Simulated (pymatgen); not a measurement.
# Hg₂P₃Cl: X-ray and neutron lines compared

Hg₂P₃Cl (space group C2/c, No. 15); a = 7.915 Å, b = 8.894 Å, c = 7.696 Å and β = 98.0° (computed by DFT). Both patterns were computed from this one structure by kinematic theory, for Co Kα₁ radiation (1.7890 Å) and neutrons of 1.909 Å (nuclear scattering alone). The axis d doesn’t depend on the wavelength, so lines of the same planes stand at the same place.

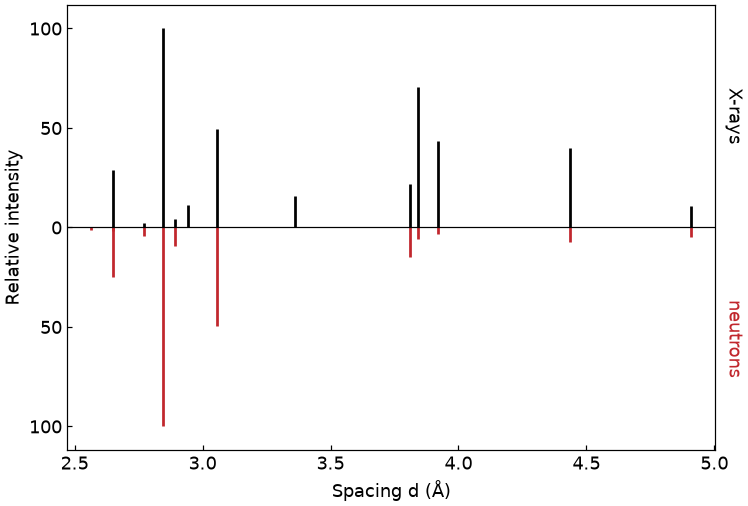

(221̄), at d = 2.845 Å, is the strongest line with both in the range shown. (021) goes from 71 % with X-rays to 6 % with neutrons. X-rays scatter from electrons, so Hg with 80 of them outweighs P with 15, and the atoms' scattering falls off towards small d. Neutrons scatter from nuclei, without such a fall-off, and with scattering lengths that have nothing to do with the number of electrons: 12.7 fm for Hg, 9.6 fm for Cl and 5.1 fm for P. Both patterns are scaled to their strongest line in the range shown; lines under about 2 % are missing. The structure is taken as given: this run doesn't tell whether it is the form that the compound takes at room conditions.

Run times and hardware (pymatgen, Hg2P3Cl), all on 1 thread of Arm Neoverse V1, shared host:

| run | wall time |
| --- | --- |
| X-ray powder pattern | 1.6 s |
| neutron powder pattern | 1.5 s |
